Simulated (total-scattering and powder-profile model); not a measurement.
# Peak widths in the powder pattern of ScCu: size and strain

ScCu, cubic, space group Pm3̄m (No. 221), with a = 3.256 Å. The lines were simulated for Cu Kα₁ and Kα₂ radiation with everything equal but the crystallites: large ones, ones of 12 nm and 8 nm, and ones with a microstrain of 0.4 %. The left panel shows the shape that the simulation gives one line, without its neighbours; the right one shows the widths of all lines. All widths are those of the Kα₁ line alone; the Kα₂ line beside it widens the peak that is measured.

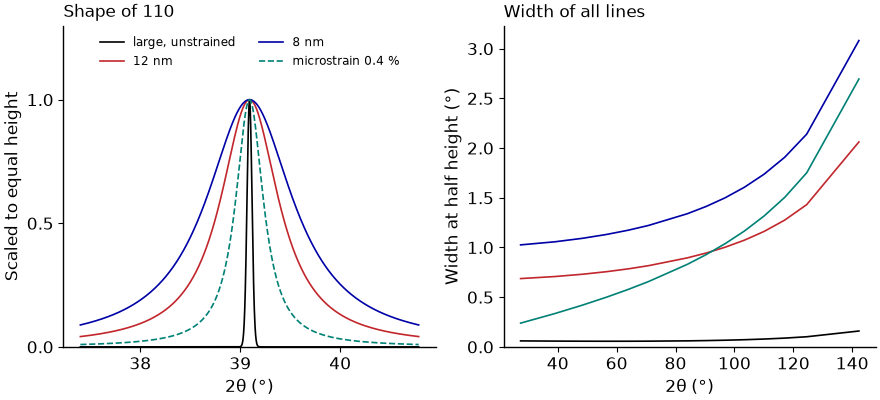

(110) at 39.1° is 0.058° wide for large, unstrained crystallites, which is the instrument's share, and 1.058° for crystallites of 8 nm. Scherrer's formula D = 0.9λ/(β cos θ), with the difference of 0.999° as β, gives 8.4 nm, close to the 8 nm put in. Microstrain, a spread of the lattice constants, broadens lines by 4ε tan θ and so acts most at high angles (0.239° to 2.695° wide over this range at 0.4 %), while the size broadens them by 1/cos θ, nearly evenly at low angles. That difference tells the two apart.
